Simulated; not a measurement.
# Neighbours in TiH, shell by shell

TiH (space group Fm3̄m, No. 225), with a = 4.103 Å. Cell and atoms were relaxed with LDA.

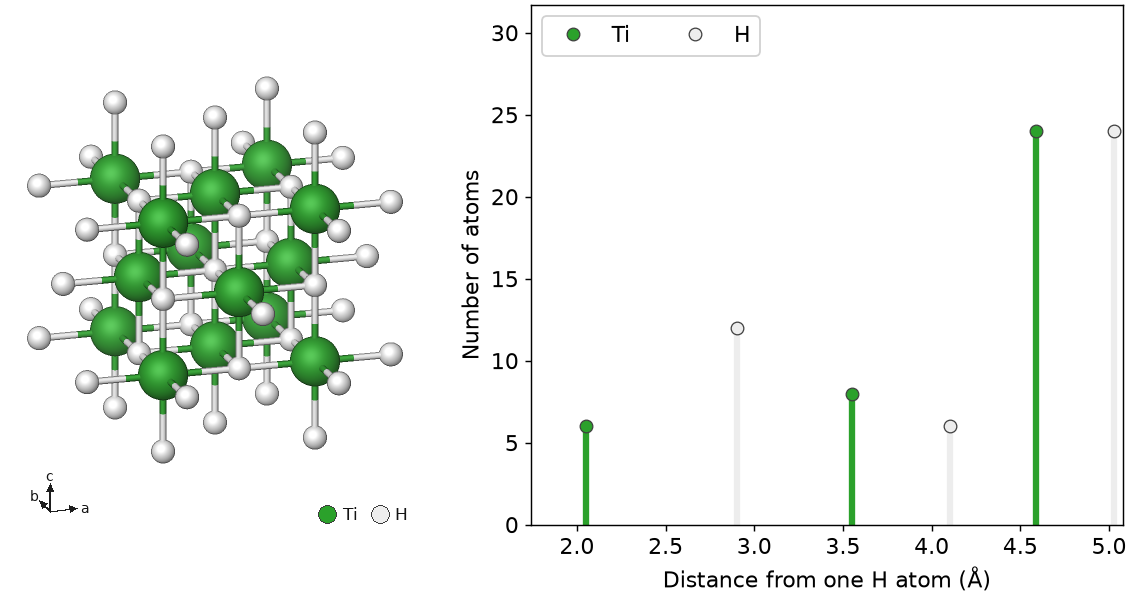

Counting outward from one H, the atoms come in shells: 6 Ti at 2.05 Å, 12 H at 2.90 Å, 8 Ti at 3.55 Å and 6 H at 4.10 Å. A pair distribution function has its peaks at these distances, each broadened by the atoms' motion. The nearest other H atoms lie 2.90 Å away, 1.41 times as far as the first shell.

| distance (Å) | element | atoms |
| --- | --- | --- |
| 2.052 | Ti | 6 |
| 2.901 | H | 12 |
| 3.553 | Ti | 8 |
| 4.103 | H | 6 |
| 4.587 | Ti | 24 |
| 5.025 | H | 24 |

Whether TiH takes this structure at room conditions isn't tested here.

Cost of the run (cell relaxation, LDA, TiH, 2 atoms, k-mesh 16×16×16, cutoff 420 eV): 1.8 s of wall time on 4 threads of Arm Neoverse V2, shared host.
